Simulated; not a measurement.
# SmTaO3: one candidate of a structure search, part 2 of 3

Where does this trial cell of SmTaO3 go when cell and atoms are let free?

DFT PBE, scalar-relativistic, plane waves, PAW; 4f electrons in the core of a trivalent norm-conserving potential. The steps go on from the part before.

## 4. Coarse relaxation

input.yaml

```yaml
crystal:
  lattice:
    - [2.75659263, 1.5915195, 2.27603233]
    - [-2.75659263, 1.5915195, 2.27603233]
    - [0.0, -3.18303899, 2.27603233]
  atoms:
    - { symbol: Sm, position: [0.045418, 0.045418, 0.045418] }
    - { symbol: Ta, position: [0.55081397, 0.55081397, 0.55081397] }
    - { symbol: O, position: [0.086918, 0.59592998, 0.59592998] }
    - { symbol: O, position: [0.59592998, 0.59592998, 0.086918] }
    - { symbol: O, position: [0.59592998, 0.086918, 0.59592998] }
basis:
  ecutwfc: 690
kpoints:
  mp_grid: { grid: [6, 6, 6] }
hamiltonian:
  xc: pbe
  pseudopotentials:
    kind: paw
    paw: { Sm: "pseudopotentials/pbe/nc/lanthanide_3plus/Sm.nc.paw" }
scf:
  occupations: { method: gaussian, width: 0.1 }
  lower_state_search: "off"
output:
  forces: true
  stress: true
  eigenvalues: true
relax:
  adjacent_minimum: "off"
  f_tol: 0.04
  max_steps: 70
  cell: { stress_tol: 0.4 }
```

Launch:

```console
> dft run input.yaml --threads 1 --pin off --max-ram 2560MiB --backend cpu --events-out ev --progress --plain --runs-dir out
```

What it wrote:

```text
Warning: RAYON_NUM_THREADS=1 ignored (pool sized by the plan → 1); use --threads N
Sm: read from a norm-conserving record beside PAW files; such a site has no one-centre terms, and under a hybrid no exact exchange with its core (scaled_semilocal), whatever hamiltonian.pseudopotentials.frozen_core_exchange says
Engine: dft, x86_64-unknown-linux-gnu
Pseudopotentials: kind: paw
Pseudopotential: Sm, nc, valence charge 11, recommended cutoff 680.284656 eV (normal), <dir>
Pseudopotential: Ta, paw, valence charge 13, recommended cutoff 420 eV (normal), Ta.paw
Pseudopotential: O, paw, valence charge 6, recommended cutoff 420 eV (normal), O.paw
Functional definition: PBE
  parameter kappa = 0.804
  parameter beta = 0.06672455060314922
  exchange = pbe_x(kappa = kappa, mu = beta*pi^2/3)
  correlation = pbe_c(beta = beta)
Crystal: 5 atoms, lattice volume = 59.912 Å³
Basis set: ecut = 690 eV, 2493 PW (Γ), exchange–correlation on 72×72×72 points (8 copies of the dense FFT grid, shifted against one another)
Bands: 26, of which v1, the nominal top of the filled ones, is band 21 counted from 1 (20 counted from 0)
Symmetry: 6 space group operations
Space group: R3m (ITA 160), of the structure as read, at distance tolerance 3.9e-5 Å
k-points: 32 of 216 (time reversal used)
Non-local potential: Sm, projectors of the file, l = 0: 2, l = 1: 2, l = 2: 2, l = 3: 1
Non-local potential: Ta, projectors of the file, l = 0: 3, l = 1: 2, l = 2: 2, l = 3: 1
Non-local potential: O, projectors of the file, l = 0: 2, l = 1: 2, l = 2: 1
PAW form: soft (Blöchl's): semilocal exchange-correlation on the pseudo side does not see the compensation charge
PAW one-centre angular grid: Ta, 590 points (default); XC on 64 Gauss nodes
PAW one-centre angular grid: O, 110 points (default); XC on 64 Gauss nodes
Initial density: superposition of atomic densities (chi_scale 0.1, normalization cell, long waves kept (reshape's long-wave potential 0.00 eV rms))
Initial wavefunctions: pseudopotential atomic-orbital guess
Functional: x = pbe(κ = 0.804, μ = 0.2195149727645171), c = pbe(β = 0.06672455060314922)
SCF iter   1: F=—  HF=-12728.805214 eV  |F-HF|=—  |Δ(HF+E_count)|=         —  Δρ=5.72e-2  dr2=1.61e0  ethr=3.10e-3  ⟨swp⟩=6.8  Hψ=8868  notcnv=0  defer=3
automatic band count: the SCF goes on with 31 bands, as 26 were too few: the levels above may hold too much charge
preconditioner: auto → Kerker (q_TF=auto, 2.571 Å⁻¹)  [metal: Δε(μ)=0.012 eV  Ē_g=15.502 eV  σ=0.100 eV  W_gap=0.07  n_scr=18 (ndim 8)  ℏωp=27.1 eV  f_vac=0.000  D(μ)=4.32/eV (n_scr^D=56)]
SCF iter   2: F=—  HF=-12728.604400 eV  |F-HF|=—  |Δ(HF+E_count)|=   2.01e-1  Δρ=2.96e-2  dr2=4.71e-1  ethr=3.10e-3  ⟨swp⟩=2.0  Hψ=1480  notcnv=0  defer=70
SCF iter   3: F=—  HF=-12728.515215 eV  |F-HF|=—  |Δ(HF+E_count)|=   8.92e-2  Δρ=1.17e-2  dr2=6.78e-2  ethr=1.12e-3  ⟨swp⟩=2.2  Hψ=1701  notcnv=0  defer=70
SCF iter   4: F=—  HF=-12728.500274 eV  |F-HF|=—  |Δ(HF+E_count)|=   1.49e-2  Δρ=3.35e-3  dr2=7.23e-3  ethr=1.61e-4  ⟨swp⟩=2.0  Hψ=1671  notcnv=0  defer=70
SCF iter   5: F=—  HF=-12728.500932 eV  |F-HF|=—  |Δ(HF+E_count)|=   6.58e-4  Δρ=1.45e-3  dr2=1.47e-3  ethr=1.72e-5  ⟨swp⟩=2.5  Hψ=1700  notcnv=0  defer=70
SCF iter   6: F=—  HF=-12728.501010 eV  |F-HF|=—  |Δ(HF+E_count)|=   7.84e-5  Δρ=3.93e-4  dr2=1.65e-4  ethr=3.50e-6  ⟨swp⟩=2.2  Hψ=1378  notcnv=0  defer=70
SCF iter   7: F=—  HF=-12728.501008 eV  |F-HF|=—  |Δ(HF+E_count)|=   2.63e-6  Δρ=8.88e-5  dr2=5.56e-6  ethr=3.94e-7  ⟨swp⟩=2.7  Hψ=1529  notcnv=0  defer=70
SCF iter   8: F=—  HF=-12728.500999 eV  |F-HF|=—  |Δ(HF+E_count)|=   8.30e-6  Δρ=2.06e-5  dr2=2.69e-7  ethr=1.32e-8  ⟨swp⟩=2.5  Hψ=1460  notcnv=0  defer=70
SCF iter   9: F=-12728.500999 eV  HF=-12728.500999 eV  |F-HF|=1.62e-9  |Δ(HF+E_count)|=   6.09e-8  Δρ=3.44e-6  dr2=5.85e-9  ethr=2.38e-10  ⟨swp⟩=11.9  Hψ=5304  notcnv=0
SCF 1 converged in 9 iterations: F = -12728.500999 eV  dr2 = 5.85e-9
relax step   1: F+E_penalty+E_count = -12728.50099944 eV  Δ(F+E_penalty+E_count) = +0.000e0 eV  max|allowed force component| = 7.434e0 eV/Å  Δτ_max = 0.0000 Å  P = +30.641 GPa  Ω = 59.912 Å³  (9 SCF iters, dr2 threshold 1.00e-7 eV, accepted)
Crystal: 5 atoms, lattice volume = 67.999 Å³
Basis set: ecut = 690 eV, 2795 PW (Γ), exchange–correlation on 72×72×72 points (8 copies of the dense FFT grid, shifted against one another)
Bands: 31, of which v1, the nominal top of the filled ones, is band 21 counted from 1 (20 counted from 0)
Initial density: handed on by an earlier stage of this run
Initial wavefunctions: those handed on with the density
iter 1 solved again at ethr=8.71e-4 eV; its pass at ethr=3.10e-3 eV (dr2=3.66e-1 eV) is discarded
SCF iter   1: F=—  HF=-12729.852856 eV  |F-HF|=—  |Δ(HF+E_count)|=         —  Δρ=2.30e-2  dr2=3.65e-1  ethr=8.71e-4  ⟨swp⟩=1.5  Hψ=6078  notcnv=0
preconditioner: auto → Kerker (q_TF=auto, 2.518 Å⁻¹)  [metal: Δε(μ)=0.081 eV  Ē_g=14.698 eV  σ=0.100 eV  W_gap=0.39  n_scr=18 (ndim 8)  ℏωp=25.5 eV  f_vac=0.000  D(μ)=2.78/eV (n_scr^D=26)]
SCF iter   2: F=—  HF=-12729.777183 eV  |F-HF|=—  |Δ(HF+E_count)|=   7.57e-2  Δρ=1.15e-2  dr2=1.33e-1  ethr=8.68e-4  ⟨swp⟩=2.6  Hψ=1746  notcnv=0
SCF iter   3: F=—  HF=-12729.741734 eV  |F-HF|=—  |Δ(HF+E_count)|=   3.54e-2  Δρ=5.90e-3  dr2=2.58e-2  ethr=3.18e-4  ⟨swp⟩=2.0  Hψ=1732  notcnv=0
SCF iter   4: F=—  HF=-12729.735266 eV  |F-HF|=—  |Δ(HF+E_count)|=   6.47e-3  Δρ=1.62e-3  dr2=2.15e-3  ethr=6.15e-5  ⟨swp⟩=2.0  Hψ=1535  notcnv=0
SCF iter   5: F=—  HF=-12729.735087 eV  |F-HF|=—  |Δ(HF+E_count)|=   1.79e-4  Δρ=3.52e-4  dr2=1.09e-4  ethr=5.11e-6  ⟨swp⟩=2.3  Hψ=1552  notcnv=0
SCF iter   6: F=—  HF=-12729.735111 eV  |F-HF|=—  |Δ(HF+E_count)|=   2.40e-5  Δρ=1.18e-4  dr2=1.65e-5  ethr=2.60e-7  ⟨swp⟩=2.4  Hψ=1532  notcnv=0
SCF iter   7: F=—  HF=-12729.735114 eV  |F-HF|=—  |Δ(HF+E_count)|=   2.83e-6  Δρ=3.86e-5  dr2=1.08e-6  ethr=3.93e-8  ⟨swp⟩=2.2  Hψ=1436  notcnv=0
SCF iter   8: F=-12729.735114 eV  HF=-12729.735114 eV  |F-HF|=1.31e-8  |Δ(HF+E_count)|=   2.41e-7  Δρ=7.29e-6  dr2=3.23e-8  ethr=1.19e-9  ⟨swp⟩=8.5  Hψ=4850  notcnv=0
SCF 2 converged in 8 iterations: F = -12729.735114 eV  dr2 = 3.23e-8
relax step   2: F+E_penalty+E_count = -12729.73511434 eV  Δ(F+E_penalty+E_count) = -1.234e0 eV  max|allowed force component| = 3.255e0 eV/Å  Δτ_max = 0.1238 Å  P = -0.815 GPa  Ω = 67.999 Å³  energy of the carried Pulay correction = -3.924e-4 eV  (8 SCF iters, dr2 threshold 5.00e-7 eV, accepted)
Crystal: 5 atoms, lattice volume = 69.294 Å³
Basis set: ecut = 690 eV, 2849 PW (Γ), exchange–correlation on 72×72×72 points (8 copies of the dense FFT grid, shifted against one another)
iter 1 solved again at ethr=7.36e-4 eV; its pass at ethr=3.10e-3 eV (dr2=3.09e-1 eV) is discarded
SCF iter   1: F=—  HF=-12730.123076 eV  |F-HF|=—  |Δ(HF+E_count)|=         —  Δρ=1.77e-2  dr2=3.07e-1  ethr=7.36e-4  ⟨swp⟩=1.4  Hψ=6108  notcnv=0
preconditioner: auto → Kerker (q_TF=auto, 2.510 Å⁻¹)  [metal: Δε(μ)=0.046 eV  Ē_g=14.685 eV  σ=0.100 eV  W_gap=0.25  n_scr=18 (ndim 8)  ℏωp=25.2 eV  f_vac=0.000  D(μ)=2.86/eV (n_scr^D=26)]
SCF iter   2: F=—  HF=-12730.065536 eV  |F-HF|=—  |Δ(HF+E_count)|=   5.75e-2  Δρ=1.02e-2  dr2=1.28e-1  ethr=7.30e-4  ⟨swp⟩=2.0  Hψ=1422  notcnv=0
SCF iter   3: F=—  HF=-12730.024117 eV  |F-HF|=—  |Δ(HF+E_count)|=   4.14e-2  Δρ=2.23e-3  dr2=5.04e-3  ethr=3.05e-4  ⟨swp⟩=2.0  Hψ=1655  notcnv=0
SCF iter   4: F=—  HF=-12730.023585 eV  |F-HF|=—  |Δ(HF+E_count)|=   5.32e-4  Δρ=1.72e-3  dr2=2.00e-3  ethr=1.20e-5  ⟨swp⟩=2.0  Hψ=1476  notcnv=0
SCF iter   5: F=—  HF=-12730.023257 eV  |F-HF|=—  |Δ(HF+E_count)|=   3.27e-4  Δρ=4.36e-4  dr2=1.50e-4  ethr=4.77e-6  ⟨swp⟩=2.1  Hψ=1373  notcnv=0
SCF iter   6: F=—  HF=-12730.023243 eV  |F-HF|=—  |Δ(HF+E_count)|=   1.47e-5  Δρ=1.30e-4  dr2=1.45e-5  ethr=3.58e-7  ⟨swp⟩=2.3  Hψ=1460  notcnv=0
SCF iter   7: F=—  HF=-12730.023254 eV  |F-HF|=—  |Δ(HF+E_count)|=   1.10e-5  Δρ=3.62e-5  dr2=1.09e-6  ethr=3.46e-8  ⟨swp⟩=2.4  Hψ=1517  notcnv=0
SCF iter   8: F=-12730.023254 eV  HF=-12730.023254 eV  |F-HF|=3.79e-8  |Δ(HF+E_count)|=   7.38e-7  Δρ=9.75e-6  dr2=6.95e-8  ethr=1.19e-9  ⟨swp⟩=7.4  Hψ=4747  notcnv=0
SCF 3 converged in 8 iterations: F = -12730.023254 eV  dr2 = 6.95e-8
relax step   3: F+E_penalty+E_count = -12730.02325429 eV  Δ(F+E_penalty+E_count) = -2.881e-1 eV  max|allowed force component| = 7.772e-1 eV/Å  Δτ_max = 0.1636 Å  P = -2.489 GPa  Ω = 69.294 Å³  energy of the carried Pulay correction = -4.507e-4 eV  (8 SCF iters, dr2 threshold 5.00e-7 eV, accepted)
[... from here on, the SCF cycles and remarks between the steps are left out ...]
relax step   4: F+E_penalty+E_count = -12730.03488067 eV  Δ(F+E_penalty+E_count) = -1.163e-2 eV  max|allowed force component| = 1.595e0 eV/Å  Δτ_max = 0.1804 Å  P = +2.470 GPa  Ω = 69.637 Å³  energy of the carried Pulay correction = -4.659e-4 eV  (7 SCF iters, dr2 threshold 5.00e-7 eV, accepted)
relax step   5: F+E_penalty+E_count = -12730.14901521 eV  Δ(F+E_penalty+E_count) = -1.141e-1 eV  max|allowed force component| = 1.772e-1 eV/Å  Δτ_max = 0.1265 Å  P = -0.426 GPa  Ω = 68.955 Å³  energy of the carried Pulay correction = -4.356e-4 eV  (8 SCF iters, dr2 threshold 5.00e-7 eV, accepted)
relax step   6: F+E_penalty+E_count = -12730.18077190 eV  Δ(F+E_penalty+E_count) = -3.176e-2 eV  max|allowed force component| = 1.479e-1 eV/Å  Δτ_max = 0.0147 Å  P = -1.335 GPa  Ω = 69.157 Å³  energy of the carried Pulay correction = -4.446e-4 eV  (6 SCF iters, dr2 threshold 5.00e-7 eV, accepted)
relax step   7: F+E_penalty+E_count = -12730.18739446 eV  Δ(F+E_penalty+E_count) = -6.623e-3 eV  max|allowed force component| = 2.857e-1 eV/Å  Δτ_max = 0.0157 Å  P = -0.258 GPa  Ω = 68.603 Å³  energy of the carried Pulay correction = -4.197e-4 eV  (6 SCF iters, dr2 threshold 5.00e-7 eV, accepted)
relax step   8: F+E_penalty+E_count = -12730.19442622 eV  Δ(F+E_penalty+E_count) = -7.032e-3 eV  max|allowed force component| = 3.444e-2 eV/Å  Δτ_max = 0.0106 Å  P = +0.245 GPa  Ω = 68.371 Å³  energy of the carried Pulay correction = -4.093e-4 eV  (6 SCF iters, dr2 threshold 5.00e-7 eV, accepted)
relax step   9: F+E_penalty+E_count = -12730.19879066 eV  Δ(F+E_penalty+E_count) = -4.364e-3 eV  max|allowed force component| = 3.458e-2 eV/Å  Δτ_max = 0.0000 Å  P = +0.351 GPa  Ω = 68.371 Å³  stress off target by 4.54e-1 GPa  SCF on the basis re-selected at this cell (its energy is not comparable with the rows above)  (5 SCF iters)
relax step  10: F+E_penalty+E_count = -12730.19902915 eV  Δ(F+E_penalty+E_count) = -2.385e-4 eV  max|allowed force component| = 1.935e-3 eV/Å  Δτ_max = 0.0031 Å  P = +0.016 GPa  Ω = 68.526 Å³  energy of the carried Pulay correction = -6.315e-6 eV  (4 SCF iters, dr2 threshold 5.00e-7 eV, accepted)
iter 1 solved again at ethr=7.22e-9 eV; its pass at ethr=3.10e-3 eV (dr2=3.03e-6 eV) is discarded
SCF iter   1: F=—  HF=-12730.199112 eV  |F-HF|=—  |Δ(HF+E_count)|=         —  Δρ=3.57e-5  dr2=2.99e-7  ethr=7.22e-9  ⟨swp⟩=4.8  Hψ=8313  notcnv=0
preconditioner: auto → Kerker (q_TF=auto, 2.515 Å⁻¹)  [metal: Δε(μ)=0.012 eV  Ē_g=14.807 eV  σ=0.100 eV  W_gap=0.07  n_scr=20 (ndim 8)  ℏωp=25.4 eV  f_vac=0.006  D(μ)=2.67/eV (n_scr^D=20)]
SCF iter   2: F=—  HF=-12730.199033 eV  |F-HF|=—  |Δ(HF+E_count)|=   7.88e-5  Δρ=1.69e-5  dr2=7.21e-8  ethr=7.11e-10  ⟨swp⟩=2.8  Hψ=1711  notcnv=0
SCF iter   3: F=—  HF=-12730.199035 eV  |F-HF|=—  |Δ(HF+E_count)|=   1.94e-6  Δρ=8.61e-6  dr2=3.58e-8  ethr=1.72e-10  ⟨swp⟩=2.0  Hψ=1195  notcnv=0
SCF iter   4: F=-12730.199035 eV  HF=-12730.199035 eV  |F-HF|=9.45e-8  |Δ(HF+E_count)|=   3.68e-7  Δρ=3.06e-6  dr2=1.02e-9  ethr=7.62e-12  ⟨swp⟩=5.4  Hψ=5016  notcnv=0
SCF 11 converged in 4 iterations: F = -12730.199035 eV  dr2 = 1.02e-9
relax step  11: F+E_penalty+E_count = -12730.19903520 eV  Δ(F+E_penalty+E_count) = -6.049e-6 eV  max|allowed force component| = 2.058e-3 eV/Å  Δτ_max = 0.0000 Å  P = +0.017 GPa  Ω = 68.526 Å³  stress off target by 2.02e-2 GPa  SCF on the basis re-selected at this cell (its energy is not comparable with the rows above)  (4 SCF iters)
basis re-selected at this cell: Δ(F+E_penalty+E_count) = -6.049e-6 eV, ΔP = +0.001 GPa vs the last step (what re-selecting the basis moved, of the pressure what is left beyond the Pulay correction that the steps carried, after the strain that the cell walked since its last selection, with what the two solves' SCF thresholds leave and, on support functions, any second-order correction that the steps lacked; it is no measure of the basis error at this ecutwfc). This SCF's stress stands 2.02e-2 GPa from its target on what of the cell is left free (relax.cell.stress_tol is 4.00e-1 GPa) and its largest allowed force component is 2.06e-3 eV/Å (relax.f_tol is 4.00e-2 eV/Å): within both
SCF converged after 4 iterations
Free energy (F): -12730.199035 eV
Harris-Foulkes:  -12730.199035 eV  (|F-HF|=9.45e-8)
Internal energy: -12730.185706 eV  (E = F + TS)
E sigma→0 (E₀):  -12730.192371 eV
Entropy (-TS):   -0.013329 eV (-2.666 meV/atom)
Fermi energy:    14.674782 eV
--- Per-component energies (eV) ---
  E_band       = -205.949543
  E_kinetic    = 1153.154023
  E_local      = -2272.187194  (includes V_loc(G=0)·N_el)
  E_nonlocal   = 191.957107
  E_hartree    = 808.408472
  E_xc         = -712.762911
  E_vxc        = -675.145462  (∫ρ·V_xc dr)
  E_paw        = -8871.323549  (= ΣΔE_a)
  E_vpaw       = -220.546480  (= ΣTr[D̂ρ^β])
  E_aug_tail   = 0.000841  (compensation charges beyond the density's cutoff)
  E_ewald      = -3027.432495
  E_smearing   = -0.013329  (= −TS)
  E_closure    = 0.000000  (closes the sum)
  Σ components = -12730.199035   (vs F -12730.199035, Δ=0.00e0)
--- Forces (eV/Å), atoms counted from 1 ---
  atom   1  Sm    -0.00000000     0.00000000     0.00205740
  atom   2  Ta    -0.00000000    -0.00000000    -0.00147447
  atom   3  O     -0.00070216    -0.00040539    -0.00019520
  atom   4  O     -0.00000000     0.00081079    -0.00019520
  atom   5  O      0.00070216    -0.00040539    -0.00019520
  max |Σ_I F_I| component: 2.68e-6 eV/Å
--- Stress (GPa, compression-positive) ---
        0.015265       0.000000       0.000000
        0.000000       0.015265       0.000000
       -0.000000       0.000000       0.020204
  P = ⅓ Tr σ = 0.0169 GPa (0.169 kbar)
--- Band table (eV; the first three rows and the last of 32) ---
  k-point 0: bands = ["-54.9858", "-28.2331", "-21.6500", "-21.6164", "-21.6164", "-8.0898", "-7.8658", "-7.8658", "-6.3320", "-5.8460", "-5.8460", "7.7015", "7.7015", "7.7524", "8.4474", "8.4474", "9.4899", "9.6534", "10.0180", "10.0180", "12.9786", "13.5296", "13.5296", "14.9801", "15.4672", "15.4672", "17.8813", "18.0000", "18.0000", "18.4931", "18.4931"]
  k-point 1: bands = ["-54.9857", "-28.2315", "-21.6605", "-21.6246", "-21.6156", "-8.2101", "-7.8691", "-7.8298", "-6.1417", "-5.8914", "-5.6984", "7.4020", "7.6317", "7.7529", "8.2229", "8.4589", "9.0974", "9.3546", "9.6177", "9.9579", "13.1568", "13.7731", "14.1027", "15.4274", "15.7286", "15.7458", "17.9554", "17.9912", "18.3479", "18.4968", "18.8132"]
  k-point 2: bands = ["-54.9856", "-28.2282", "-21.6929", "-21.6296", "-21.6140", "-8.4531", "-7.8244", "-7.7523", "-5.9877", "-5.7755", "-5.4059", "6.4164", "7.5729", "7.7840", "7.8867", "8.3248", "8.4371", "8.9515", "9.4004", "9.8653", "13.2088", "14.5820", "15.1515", "16.0634", "16.4208", "16.8203", "17.8346", "17.9704", "18.1443", "18.3786", "19.5963"]
  k-point 31: bands = ["-54.9849", "-28.2098", "-21.7437", "-21.6835", "-21.6835", "-8.2572", "-7.9233", "-7.9233", "-5.2308", "-5.2308", "-4.9550", "5.1970", "6.1002", "6.1002", "6.6491", "6.9409", "6.9409", "9.8510", "9.8510", "10.2923", "15.5036", "15.7506", "15.7506", "17.1959", "17.1959", "17.5198", "18.2865", "18.2865", "18.3638", "22.9717", "22.9717"]
--- Relaxed structure (9 steps of the walk, 9 accepted, 2 SCFs on fresh bases) ---
  F+E_penalty+E_count = -12730.19903520 eV   max|allowed force component| = 2.058e-3 eV/Å   (the final SCF, on the basis selected at the relaxed cell)
  cell:  # Å, volume = 68.5265 Å³
    - [2.7617048749251705, 1.5944710548596057, 2.59366197056332]
    - [-2.7617048749251705, 1.5944710548596057, 2.59366197056332]
    - [-2.1294267347426094e-33, -3.188942104021441, 2.5936619740660625]
  atoms:
    - { symbol: Sm, position: [-0.005268973448134772, -0.005268973448134772, -0.0052689734481347625] }
    - { symbol: Ta, position: [0.5891896657317888, 0.5891896657317888, 0.5891896657317885] }
    - { symbol: O, position: [0.09286155284107256, 0.5991138424376367, 0.5991138424376365] }
    - { symbol: O, position: [0.5991138424376367, 0.5991138424376367, 0.09286155284107239] }
    - { symbol: O, position: [0.5991138424376368, 0.0928615528410725, 0.5991138424376365] }
```

Wall time 4.8 min (1 thread of Intel Xeon at 2.50GHz (Skylake/Cascade Lake), shared host); peak memory 0.43 GiB.

Relaxation path:

| step | E - E(step 1) (eV/cell) | largest force component (eV/Å) | pressure (GPa) | volume (Å³) |
| --- | --- | --- | --- | --- |
| 1 | 0.0000 | 7.4335 | 30.64 | 59.91 |
| 2 | -1.2341 | 3.2552 | -0.81 | 68.00 |
| 3 | -1.5223 | 0.7772 | -2.49 | 69.29 |
| 4 | -1.5339 | 1.5952 | 2.47 | 69.64 |
| 5 | -1.6480 | 0.1772 | -0.43 | 68.96 |
| 6 | -1.6798 | 0.1479 | -1.34 | 69.16 |
| 7 | -1.6864 | 0.2857 | -0.26 | 68.60 |
| 8 | -1.6934 | 0.0344 | 0.25 | 68.37 |
| 9 | -1.6978 | 0.0346 | 0.35 | 68.37 |
| 10 | -1.6980 | 0.0019 | 0.02 | 68.53 |
| 11 | -1.6980 | 0.0021 | 0.02 | 68.53 |

Step 1 is the start. Steps 9, 11 each repeat the geometry before them on a plane-wave basis chosen anew, so the energy can jump there without any move.

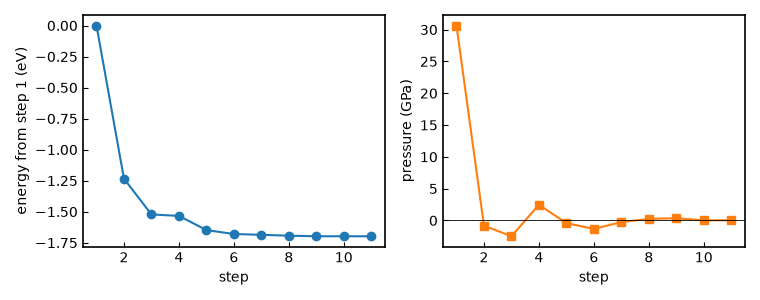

Energy and pressure along the relaxation.

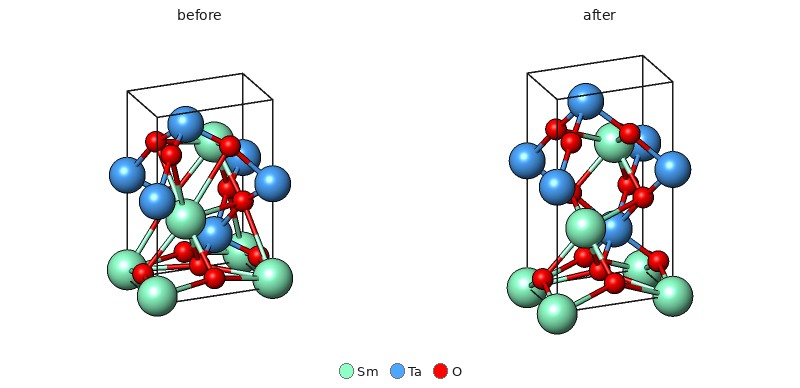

The structure before (left) and after (right) the relaxation, drawn at the same scale.

Lengths and angles in the start's conventional setting:

|  | before | after | change |
| --- | --- | --- | --- |
| a (Å) | 5.513 | 5.523 | +0.2 % |
| b (Å) | 5.513 | 5.523 | +0.2 % |
| c (Å) | 6.828 | 7.781 | +14.0 % |
| volume (Å³/atom) | 11.98 | 13.71 | +14.4 % |
| shortest distance (Å) | 1.830 | 2.033 | +11.1 % |
| space group (0.01 Å) | R3m | R3m | same |

The run keeps the 6 symmetry operations of the start, so it could not have lowered the symmetry.

## 5. Spin check on a coarse mesh

input.yaml

```yaml
crystal:
  lattice:
    - [2.7617048749, 1.594471053, 2.5936619717]
    - [-2.7617048749, 1.594471053, 2.5936619717]
    - [0.0, -3.1889421059, 2.5936619717]
  atoms:
    - { symbol: Sm, position: [0.9947310266, 0.9947310266, 0.9947310266] }
    - { symbol: Ta, position: [0.5891896657, 0.5891896657, 0.5891896657], spin: 1.0 }
    - { symbol: O, position: [0.0928615528, 0.5991138424, 0.5991138424] }
    - { symbol: O, position: [0.5991138424, 0.5991138424, 0.0928615528] }
    - { symbol: O, position: [0.5991138424, 0.0928615528, 0.5991138424] }
basis:
  ecutwfc: 690
kpoints:
  mp_grid: { grid: [6, 6, 6] }
hamiltonian:
  xc: pbe
  pseudopotentials:
    kind: paw
    paw: { Sm: "pseudopotentials/pbe/nc/lanthanide_3plus/Sm.nc.paw" }
scf:
  occupations: { method: gaussian, width: 0.1 }
  lower_state_search: "off"
output:
  forces: true
  stress: true
  eigenvalues: true
  populations: true
magnetization:
  spin_polarized: true
```

Launch:

```console
> dft run input.yaml --threads 1 --pin off --max-ram 2560MiB --backend cpu --events-out ev --progress --plain --runs-dir out
```

What it wrote, cut to the lines that bear on the results:

```text
[...]
SCF converged after 16 iterations
Magnetization: 0.0000 μB (21.0000 up, 21.0000 down)
Absolute magnetization: 0.0000 μB (∫|ρ↑−ρ↓|, with the PAW one-centre terms)
Spin contamination: 0.0000 ħ² per cell (⟨S²⟩ above its minimum at these occupations)
[...]
       -0.000000       0.015265       0.000000
        0.000000       0.000000       0.020155
  P = ⅓ Tr σ = 0.0169 GPa (0.169 kbar)
--- Band table (eV; the first three rows and the last of 64) ---
[... band rows left out ...]
[...]
--- Löwdin populations: 5 sites ---
  site symbol       q [e]    m [muB]
     0     Sm     10.1125     0.0000
     1     Ta     11.8104     0.0000
     2      O      6.6394    -0.0000
     3      O      6.6394    -0.0000
     4      O      6.6394    -0.0000
  spilling = 0.003786 (of n_electrons = 42.000000)
```

Wall time 82 s (1 thread of Intel Xeon at 2.50GHz (Skylake/Cascade Lake), shared host); peak memory 0.48 GiB.

Site by site:

| atom | Löwdin electrons |
| --- | --- |
| Sm1 | 10.11 |
| Ta2 | 11.81 |
| O3 | 6.64 |
| O4 | 6.64 |
| O5 | 6.64 |

The Löwdin counts miss 0.16 of the 42 electrons, which the atomic orbitals do not span, so they are no charges.

The same cell is solved with trial moments on Ta. The largest site moment that stays is 0.00 μB and the cell's total 0.00 μB. The workflow keeps spin only above 0.25 μB on a site, so the next run goes without spin.

(Part 2 of 3 ends here.)
